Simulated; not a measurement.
## Run report: CH6O2Si, molecular dynamics (part 1 of 4)

- system: CH6O2Si, SMILES C=O.[SiH3]O
- method: RKS PBE0-D4/def2-SVP

Figures and captions count atoms from 1; the log counts them from 0 in places.

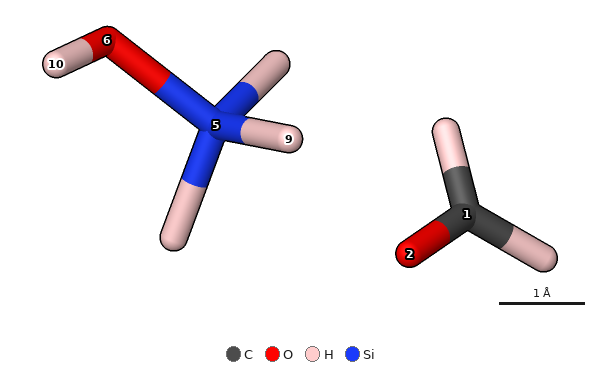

**Figure 1.** The input geometry (stick view, seen at a tilt; atoms are numbered from 1 in the order of the input). Bond lengths as drawn: C–H 1.11 Å, C–O 1.20 Å, H–O 0.96 Å, H–Si 1.48 to 1.49 Å and O–Si 1.66 Å.

Input:
```yaml
crystal:
  periodic: [false, false, false]
  atoms:
    - {symbol: C, position_ang: [0.335293, 0.063114, -2.365229]}
    - {symbol: O, position_ang: [-0.421541, 0.617443, -1.620977]}
    - {symbol: H, position_ang: [1.091521, -0.656519, -1.997028]}
    - {symbol: H, position_ang: [0.312607, 0.245361, -3.456358]}
    - {symbol: Si, position_ang: [-0.187892, -0.009252, 1.159384]}
    - {symbol: O, position_ang: [0.078630, -0.480918, 2.724801]}
    - {symbol: H, position_ang: [0.018039, 1.455657, 1.021735]}
    - {symbol: H, position_ang: [0.823254, -0.772913, 0.390411]}
    - {symbol: H, position_ang: [-1.568977, -0.365474, 0.743377]}
    - {symbol: H, position_ang: [-0.480931, -0.096397, 3.399883]}
basis:
  gaussian: {orbitals: def2-SVP}
hamiltonian: {xc: pbe0, dispersion: d4}
md: {n_steps: 80, timestep: 0.25, temperature: 1500, ensemble: nvt_nose_hoover, seed: 64, initial_velocities: maxwell_boltzmann}
```

Hardware: 4 threads of Arm Neoverse V2, 23 GiB of memory available, shared host.

Launch command:
```bash
dft run in.yaml --threads 4 --pin off --events-out ev --progress --plain --max-ram 9574MiB
```

The program's output:
```
Functional definition: PBE0
  name "PBE0"
  cite "Adamo & Barone, J. Chem. Phys. 110, 6158 (1999) doi:10.1063/1.478522"
  cite "Perdew, Burke & Ernzerhof, Phys. Rev. Lett. 77, 3865 (1996) doi:10.1103/PhysRevLett.77.3865"
  parent pbe
  parameter a = 0.25
  parameter kappa = 0.804
  parameter beta = 0.06672455060314922
  exchange = (1 - a)*pbe_x(kappa = kappa, mu = beta*pi^2/3) + a*exact_x
  correlation = pbe_c(beta = beta)
952 factors; integrals over basis functions are off by at most 3.0e-4 eV
mean field evaluation 1: about -13085.4911 eV, gradient 5.4e1 eV
mean field evaluation 2: about -13077.0635 eV, gradient 8.6e1 eV
mean field evaluation 4: about -13090.5897 eV, gradient 5.2e0 eV
mean field evaluation 8: about -13090.6595 eV, gradient 4.5e-2 eV
mean field -13090.65949755 eV, -481.0728633673 hartree, gradient 7.4e-6 eV, S^2 0.000000; 0 other end points of the search recorded, 0 dependent functions left out
the calculation of the forces begins
reference -13090.65952278 eV, -481.0728642944 hartree; 21, 21 occupied and 69, 69 virtual orbitals, 952 factors
md step     0: t =     0.00 fs  T =  1500.0 K  F+E_penalty+E_count = -13090.77760353 eV  E_kin = 1.551120 eV  conserved = -13089.22648354 eV  (25 SCF iters)
these checks for a lower state are left out or cut short: starts, cluster_reference, orbital_swaps, neighbouring_geometries, increment
952 factors; integrals over basis functions are off by at most 3.0e-4 eV
mean field evaluation 16: about -13090.6213 eV, gradient 1.1e0 eV
mean field -13090.64527272 eV, -481.0723406146 hartree, gradient 1.8e-5 eV, S^2 0.000000; 0 other end points of the search recorded, 0 dependent functions left out
the calculation of the forces begins
reference -13090.64529786 eV, -481.0723415384 hartree; 21, 21 occupied and 69, 69 virtual orbitals, 952 factors
md step     1: t =     0.25 fs  T =  1486.3 K  F+E_penalty+E_count = -13090.76339776 eV  E_kin = 1.536950 eV  conserved = -13089.22644737 eV  (30 SCF iters)
[... from here on the SCF iterations and repeated set-up lines of each step are left out, up to the last step ...]
md step     2: t =     0.50 fs  T =  1454.5 K  F+E_penalty+E_count = -13090.73034737 eV  E_kin = 1.504028 eV  conserved = -13089.22631983 eV  (30 SCF iters)
md step     3: t =     0.75 fs  T =  1406.5 K  F+E_penalty+E_count = -13090.68053157 eV  E_kin = 1.454422 eV  conserved = -13089.22611021 eV  (31 SCF iters)
md step     4: t =     1.00 fs  T =  1345.6 K  F+E_penalty+E_count = -13090.61730898 eV  E_kin = 1.391472 eV  conserved = -13089.22583951 eV  (30 SCF iters)
md step     5: t =     1.25 fs  T =  1276.0 K  F+E_penalty+E_count = -13090.54497897 eV  E_kin = 1.319446 eV  conserved = -13089.22553978 eV  (30 SCF iters)
md step     6: t =     1.50 fs  T =  1202.1 K  F+E_penalty+E_count = -13090.46827611 eV  E_kin = 1.243039 eV  conserved = -13089.22524934 eV  (30 SCF iters)
md step     7: t =     1.75 fs  T =  1128.3 K  F+E_penalty+E_count = -13090.39177692 eV  E_kin = 1.166793 eV  conserved = -13089.22500421 eV  (31 SCF iters)
md step     8: t =     2.00 fs  T =  1058.5 K  F+E_penalty+E_count = -13090.31934420 eV  E_kin = 1.094547 eV  conserved = -13089.22482947 eV  (30 SCF iters)
md step     9: t =     2.25 fs  T =   995.1 K  F+E_penalty+E_count = -13090.25373939 eV  E_kin = 1.029052 eV  conserved = -13089.22473360 eV  (31 SCF iters)
md step    10: t =     2.50 fs  T =   939.8 K  F+E_penalty+E_count = -13090.19648818 eV  E_kin = 0.971845 eV  conserved = -13089.22470817 eV  (30 SCF iters)
md step    11: t =     2.75 fs  T =   892.9 K  F+E_penalty+E_count = -13090.14800363 eV  E_kin = 0.923356 eV  conserved = -13089.22473304 eV  (30 SCF iters)
md step    12: t =     3.00 fs  T =   854.1 K  F+E_penalty+E_count = -13090.10789113 eV  E_kin = 0.883218 eV  conserved = -13089.22478430 eV  (30 SCF iters)
md step    13: t =     3.25 fs  T =   822.6 K  F+E_penalty+E_count = -13090.07531646 eV  E_kin = 0.850615 eV  conserved = -13089.22484111 eV  (30 SCF iters)
md step    14: t =     3.50 fs  T =   797.4 K  F+E_penalty+E_count = -13090.04932901 eV  E_kin = 0.824610 eV  conserved = -13089.22489059 eV  (30 SCF iters)
md step    15: t =     3.75 fs  T =   777.8 K  F+E_penalty+E_count = -13090.02907180 eV  E_kin = 0.804352 eV  conserved = -13089.22492795 eV  (30 SCF iters)
md step    16: t =     4.00 fs  T =   763.2 K  F+E_penalty+E_count = -13090.01386694 eV  E_kin = 0.789160 eV  conserved = -13089.22495483 eV  (26 SCF iters)
md step    17: t =     4.25 fs  T =   752.9 K  F+E_penalty+E_count = -13090.00320164 eV  E_kin = 0.778518 eV  conserved = -13089.22497652 eV  (30 SCF iters)
md step    18: t =     4.50 fs  T =   746.6 K  F+E_penalty+E_count = -13089.99665593 eV  E_kin = 0.771999 eV  conserved = -13089.22499833 eV  (30 SCF iters)
md step    19: t =     4.75 fs  T =   743.8 K  F+E_penalty+E_count = -13089.99381585 eV  E_kin = 0.769185 eV  conserved = -13089.22502551 eV  (30 SCF iters)
md step    20: t =     5.00 fs  T =   744.2 K  F+E_penalty+E_count = -13089.99419499 eV  E_kin = 0.769587 eV  conserved = -13089.22506114 eV  (30 SCF iters)
md step    21: t =     5.25 fs  T =   747.1 K  F+E_penalty+E_count = -13089.99718293 eV  E_kin = 0.772593 eV  conserved = -13089.22510654 eV  (30 SCF iters)
md step    22: t =     5.50 fs  T =   751.8 K  F+E_penalty+E_count = -13090.00202254 eV  E_kin = 0.777445 eV  conserved = -13089.22516155 eV  (30 SCF iters)
md step    23: t =     5.75 fs  T =   757.4 K  F+E_penalty+E_count = -13090.00781327 eV  E_kin = 0.783247 eV  conserved = -13089.22522420 eV  (30 SCF iters)
md step    24: t =     6.00 fs  T =   763.0 K  F+E_penalty+E_count = -13090.01353814 eV  E_kin = 0.788984 eV  conserved = -13089.22529159 eV  (30 SCF iters)
md step    25: t =     6.25 fs  T =   767.4 K  F+E_penalty+E_count = -13090.01810820 eV  E_kin = 0.793570 eV  conserved = -13089.22536011 eV  (30 SCF iters)
md step    26: t =     6.50 fs  T =   769.7 K  F+E_penalty+E_count = -13090.02042153 eV  E_kin = 0.795907 eV  conserved = -13089.22542562 eV  (30 SCF iters)
md step    27: t =     6.75 fs  T =   768.8 K  F+E_penalty+E_count = -13090.01943371 eV  E_kin = 0.794956 eV  conserved = -13089.22548311 eV  (30 SCF iters)
md step    28: t =     7.00 fs  T =   763.8 K  F+E_penalty+E_count = -13090.01423728 eV  E_kin = 0.789816 eV  conserved = -13089.22552645 eV  (30 SCF iters)
md step    29: t =     7.25 fs  T =   754.1 K  F+E_penalty+E_count = -13090.00414876 eV  E_kin = 0.779805 eV  conserved = -13089.22555163 eV  (30 SCF iters)
md step    30: t =     7.50 fs  T =   739.4 K  F+E_penalty+E_count = -13089.98878722 eV  E_kin = 0.764548 eV  conserved = -13089.22555355 eV  (31 SCF iters)
md step    31: t =     7.75 fs  T =   719.5 K  F+E_penalty+E_count = -13089.96814853 eV  E_kin = 0.744042 eV  conserved = -13089.22552883 eV  (31 SCF iters)
md step    32: t =     8.00 fs  T =   695.0 K  F+E_penalty+E_count = -13089.94265768 eV  E_kin = 0.718714 eV  conserved = -13089.22547627 eV  (31 SCF iters)
md step    33: t =     8.25 fs  T =   666.7 K  F+E_penalty+E_count = -13089.91319297 eV  E_kin = 0.689440 eV  conserved = -13089.22539611 eV  (30 SCF iters)
md step    34: t =     8.50 fs  T =   635.9 K  F+E_penalty+E_count = -13089.88107982 eV  E_kin = 0.657542 eV  conserved = -13089.22529090 eV  (26 SCF iters)
md step    35: t =     8.75 fs  T =   604.2 K  F+E_penalty+E_count = -13089.84804875 eV  E_kin = 0.624747 eV  conserved = -13089.22516484 eV  (30 SCF iters)
md step    36: t =     9.00 fs  T =   573.6 K  F+E_penalty+E_count = -13089.81615957 eV  E_kin = 0.593106 eV  conserved = -13089.22502534 eV  (30 SCF iters)
md step    37: t =     9.25 fs  T =   546.3 K  F+E_penalty+E_count = -13089.78768271 eV  E_kin = 0.564881 eV  conserved = -13089.22488209 eV  (30 SCF iters)
md step    38: t =     9.50 fs  T =   524.5 K  F+E_penalty+E_count = -13089.76493488 eV  E_kin = 0.542374 eV  conserved = -13089.22474843 eV  (32 SCF iters)
md step    39: t =     9.75 fs  T =   510.3 K  F+E_penalty+E_count = -13089.75005893 eV  E_kin = 0.527714 eV  conserved = -13089.22464099 eV  (32 SCF iters)
md step    40: t =    10.00 fs  T =   505.4 K  F+E_penalty+E_count = -13089.74475699 eV  E_kin = 0.522587 eV  conserved = -13089.22457749 eV  (32 SCF iters)
md step    41: t =    10.25 fs  T =   510.6 K  F+E_penalty+E_count = -13089.75001139 eV  E_kin = 0.527961 eV  conserved = -13089.22457264 eV  (32 SCF iters)
md step    42: t =    10.50 fs  T =   525.9 K  F+E_penalty+E_count = -13089.76585912 eV  E_kin = 0.543871 eV  conserved = -13089.22463276 eV  (31 SCF iters)
md step    43: t =    10.75 fs  T =   550.6 K  F+E_penalty+E_count = -13089.79129804 eV  E_kin = 0.569322 eV  conserved = -13089.22475197 eV  (31 SCF iters)
md step    44: t =    11.00 fs  T =   582.5 K  F+E_penalty+E_count = -13089.82438117 eV  E_kin = 0.602388 eV  conserved = -13089.22491179 eV  (31 SCF iters)
md step    45: t =    11.25 fs  T =   619.4 K  F+E_penalty+E_count = -13089.86250262 eV  E_kin = 0.640492 eV  conserved = -13089.22508599 eV  (31 SCF iters)
md step    46: t =    11.50 fs  T =   658.4 K  F+E_penalty+E_count = -13089.90281030 eV  E_kin = 0.680810 eV  conserved = -13089.22524627 eV  (31 SCF iters)
md step    47: t =    11.75 fs  T =   697.0 K  F+E_penalty+E_count = -13089.94264608 eV  E_kin = 0.720709 eV  conserved = -13089.22536990 eV  (31 SCF iters)
md step    48: t =    12.00 fs  T =   733.1 K  F+E_penalty+E_count = -13089.97990593 eV  E_kin = 0.758096 eV  conserved = -13089.22544403 eV  (30 SCF iters)
md step    49: t =    12.25 fs  T =   765.5 K  F+E_penalty+E_count = -13090.01325271 eV  E_kin = 0.791637 eV  conserved = -13089.22546648 eV  (30 SCF iters)
md step    50: t =    12.50 fs  T =   793.8 K  F+E_penalty+E_count = -13090.04216474 eV  E_kin = 0.820802 eV  conserved = -13089.22544380 eV  (30 SCF iters)
md step    51: t =    12.75 fs  T =   817.9 K  F+E_penalty+E_count = -13090.06684696 eV  E_kin = 0.845783 eV  conserved = -13089.22538803 eV  (26 SCF iters)
md step    52: t =    13.00 fs  T =   838.7 K  F+E_penalty+E_count = -13090.08805408 eV  E_kin = 0.867320 eV  conserved = -13089.22531232 eV  (30 SCF iters)
md step    53: t =    13.25 fs  T =   857.3 K  F+E_penalty+E_count = -13090.10688291 eV  E_kin = 0.886496 eV  conserved = -13089.22523081 eV  (30 SCF iters)
md step    54: t =    13.50 fs  T =   874.7 K  F+E_penalty+E_count = -13090.12456564 eV  E_kin = 0.904533 eV  conserved = -13089.22515291 eV  (32 SCF iters)
md step    55: t =    13.75 fs  T =   892.2 K  F+E_penalty+E_count = -13090.14230438 eV  E_kin = 0.922624 eV  conserved = -13089.22508683 eV  (32 SCF iters)
md step    56: t =    14.00 fs  T =   910.8 K  F+E_penalty+E_count = -13090.16114218 eV  E_kin = 0.941809 eV  conserved = -13089.22503664 eV  (32 SCF iters)
md step    57: t =    14.25 fs  T =   931.2 K  F+E_penalty+E_count = -13090.18188241 eV  E_kin = 0.962889 eV  conserved = -13089.22500505 eV  (31 SCF iters)
md step    58: t =    14.50 fs  T =   953.9 K  F+E_penalty+E_count = -13090.20504007 eV  E_kin = 0.986380 eV  conserved = -13089.22499191 eV  (30 SCF iters)
md step    59: t =    14.75 fs  T =   979.1 K  F+E_penalty+E_count = -13090.23082651 eV  E_kin = 1.012493 eV  conserved = -13089.22499861 eV  (31 SCF iters)
md step    60: t =    15.00 fs  T =  1006.8 K  F+E_penalty+E_count = -13090.25914329 eV  E_kin = 1.041132 eV  conserved = -13089.22502351 eV  (30 SCF iters)
md step    61: t =    15.25 fs  T =  1036.6 K  F+E_penalty+E_count = -13090.28959540 eV  E_kin = 1.071903 eV  conserved = -13089.22506548 eV  (31 SCF iters)
md step    62: t =    15.50 fs  T =  1067.7 K  F+E_penalty+E_count = -13090.32150755 eV  E_kin = 1.104134 eV  conserved = -13089.22512342 eV  (31 SCF iters)
md step    63: t =    15.75 fs  T =  1099.4 K  F+E_penalty+E_count = -13090.35394622 eV  E_kin = 1.136893 eV  conserved = -13089.22519549 eV  (32 SCF iters)
md step    64: t =    16.00 fs  T =  1130.5 K  F+E_penalty+E_count = -13090.38575161 eV  E_kin = 1.169021 eV  conserved = -13089.22527949 eV  (31 SCF iters)
md step    65: t =    16.25 fs  T =  1159.7 K  F+E_penalty+E_count = -13090.41558266 eV  E_kin = 1.199182 eV  conserved = -13089.22537167 eV  (30 SCF iters)
md step    66: t =    16.50 fs  T =  1185.5 K  F+E_penalty+E_count = -13090.44198531 eV  E_kin = 1.225926 eV  conserved = -13089.22546611 eV  (30 SCF iters)
md step    67: t =    16.75 fs  T =  1206.7 K  F+E_penalty+E_count = -13090.46349212 eV  E_kin = 1.247792 eV  conserved = -13089.22555481 eV  (30 SCF iters)
md step    68: t =    17.00 fs  T =  1221.8 K  F+E_penalty+E_count = -13090.47875611 eV  E_kin = 1.263441 eV  conserved = -13089.22562749 eV  (26 SCF iters)
md step    69: t =    17.25 fs  T =  1229.9 K  F+E_penalty+E_count = -13090.48671554 eV  E_kin = 1.271821 eV  conserved = -13089.22567302 eV  (30 SCF iters)
md step    70: t =    17.50 fs  T =  1230.4 K  F+E_penalty+E_count = -13090.48676868 eV  E_kin = 1.272336 eV  conserved = -13089.22568085 eV  (30 SCF iters)
md step    71: t =    17.75 fs  T =  1223.3 K  F+E_penalty+E_count = -13090.47892580 eV  E_kin = 1.265001 eV  conserved = -13089.22564506 eV  (31 SCF iters)
md step    72: t =    18.00 fs  T =  1209.3 K  F+E_penalty+E_count = -13090.46388786 eV  E_kin = 1.250511 eV  conserved = -13089.22556848 eV  (30 SCF iters)
md step    73: t =    18.25 fs  T =  1189.7 K  F+E_penalty+E_count = -13090.44300127 eV  E_kin = 1.230198 eV  conserved = -13089.22546210 eV  (30 SCF iters)
md step    74: t =    18.50 fs  T =  1166.1 K  F+E_penalty+E_count = -13090.41807137 eV  E_kin = 1.205847 eV  conserved = -13089.22534597 eV  (30 SCF iters)
md step    75: t =    18.75 fs  T =  1140.5 K  F+E_penalty+E_count = -13090.39104651 eV  E_kin = 1.179381 eV  conserved = -13089.22524375 eV  (30 SCF iters)
md step    76: t =    19.00 fs  T =  1114.5 K  F+E_penalty+E_count = -13090.36364833 eV  E_kin = 1.152501 eV  conserved = -13089.22517598 eV  (30 SCF iters)
md step    77: t =    19.25 fs  T =  1089.3 K  F+E_penalty+E_count = -13090.33705345 eV  E_kin = 1.126373 eV  conserved = -13089.22515312 eV  (30 SCF iters)
md step    78: t =    19.50 fs  T =  1065.2 K  F+E_penalty+E_count = -13090.31172811 eV  E_kin = 1.101465 eV  conserved = -13089.22517282 eV  (31 SCF iters)
md step    79: t =    19.75 fs  T =  1042.1 K  F+E_penalty+E_count = -13090.28746105 eV  E_kin = 1.077583 eV  conserved = -13089.22522014 eV  (31 SCF iters)
these checks for a lower state are left out or cut short: starts, cluster_reference, orbital_swaps, neighbouring_geometries, increment
952 factors; integrals over basis functions are off by at most 3.6e-4 eV
mean field -13090.14962069 eV, -481.0541257384 hartree, gradient 2.2e-5 eV, S^2 0.000000; 0 other end points of the search recorded, 0 dependent functions left out
the calculation of the forces begins
reference -13090.14964612 eV, -481.0541266729 hartree; 21, 21 occupied and 69, 69 virtual orbitals, 952 factors
952 factors; integrals over basis functions are off by at most 3.6e-4 eV
mean field evaluation 640: about -13090.1289 eV, gradient 1.1e-1 eV
mean field -13090.14962069 eV, -481.0541257384 hartree, gradient 2.2e-5 eV, S^2 0.000000; 1 other end points of the search recorded, 0 dependent functions left out
the calculation of the forces begins
reference -13090.14964612 eV, -481.0541266729 hartree; 21, 21 occupied and 69, 69 virtual orbitals, 952 factors
md step    80: t =    20.00 fs  T =  1019.3 K  F+E_penalty+E_count = -13090.26357425 eV  E_kin = 1.054068 eV  conserved = -13089.22527613 eV  (26 SCF iters)
```

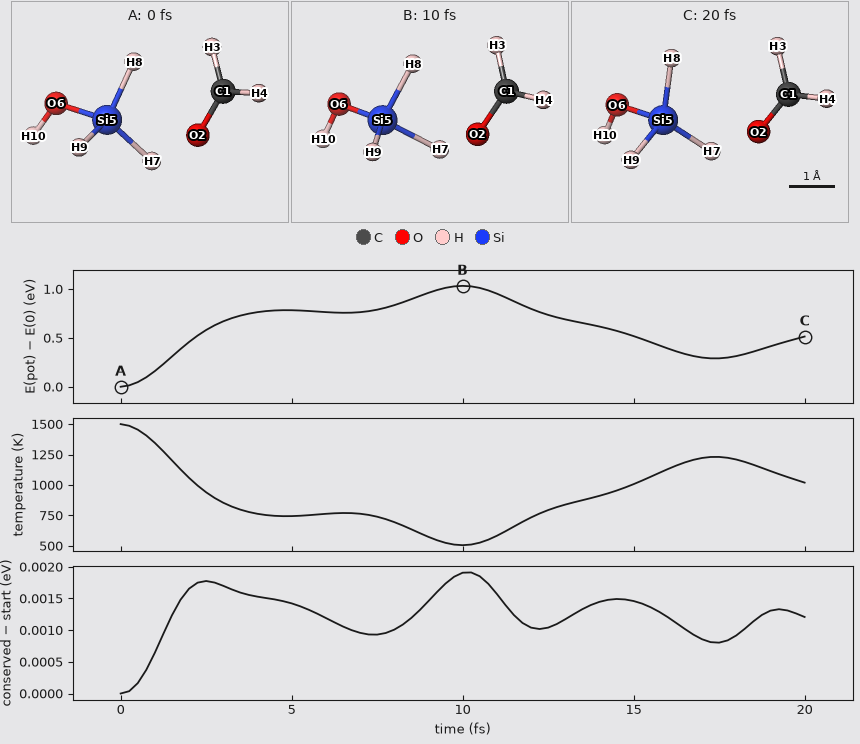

**Figure 2.** Frames of the molecular dynamics (ball-and-stick, seen at a tilt) above the curves, on which the letters mark them. The trajectory kept here has 81 frames over 20 fs. The temperature starts at 1500 K, ranges from 505 to 1500 K and averages 947 K over the second half. The potential energy ends 0.514 eV above its first value. The conserved quantity stays within 0.0019 eV. After an unweighted best fit of the last frame on the first, the root-mean-square displacement is 0.27 Å.

```
Total energy: -13090.26359968 eV, -481.0583143889 hartree
Atom 0 at     0.342513     0.176786    -2.472574 Å, force     2.590375    -3.214126    -0.721753 eV/Å
Atom 1 at    -0.345578     0.576091    -1.628422 Å, force    -2.509223     1.778858     2.735722 eV/Å
Atom 2 at     1.018834    -0.706519    -2.329574 Å, force     0.146339    -0.050960     0.323642 eV/Å
Atom 3 at     0.399613     0.497988    -3.472667 Å, force    -0.280529     1.432669    -2.237213 eV/Å
Atom 4 at    -0.280701    -0.094441     1.144620 Å, force     0.720860    -0.766717     3.240187 eV/Å
Atom 5 at     0.162003    -0.377402     2.830394 Å, force     0.263322    -1.415446    -3.087711 eV/Å
Atom 6 at     0.133945     1.284905     0.993786 Å, force     0.251351     0.774581    -0.715604 eV/Å
Atom 7 at     0.515083    -1.192288     0.525600 Å, force    -0.142491     0.239998    -0.353047 eV/Å
Atom 8 at    -1.748393    -0.219469     1.013392 Å, force    -0.235553    -0.107688    -0.357885 eV/Å
Atom 9 at    -0.152717     0.177507     3.504141 Å, force    -0.804451     1.328832     1.173662 eV/Å
Dipole moment:     0.068367     0.126164    -0.635858 e Å
```

Trajectory as extended XYZ (Å, eV, eV/Å), 75 of the 81 frames kept, from step=0 to step=80:
```
10
Properties=species:S:1:pos:R:3:forces:R:3 step=0 time_fs=0.0 energy=-13090.77760 temperature=1500.0
C     0.3353    0.0631   -2.3652   -0.1100   0.0761   0.1271
O    -0.4215    0.6174   -1.6210   -0.1499   0.1098   0.1491
H     1.0915   -0.6565   -1.9970    0.2409  -0.2195   0.0561
H     0.3126    0.2454   -3.4564    0.0237   0.0288  -0.3277
Si   -0.1879   -0.0093    1.1594   -0.0445   0.0843  -0.2948
O     0.0786   -0.4809    2.7248    0.1864  -0.2254   0.4124
H     0.0180    1.4557    1.0217    0.0220   0.1697  -0.0474
H     0.8233   -0.7729    0.3904    0.0838  -0.0569  -0.1074
H    -1.5690   -0.3655    0.7434   -0.1556  -0.0341  -0.0787
H    -0.4809   -0.0964    3.3999   -0.0968   0.0673   0.1113
```

The run behind this (10 atoms in its input) needed 65 s of wall time on 4 threads of Arm Neoverse V2. The machine was shared, so the time is rough. The program was a development build.
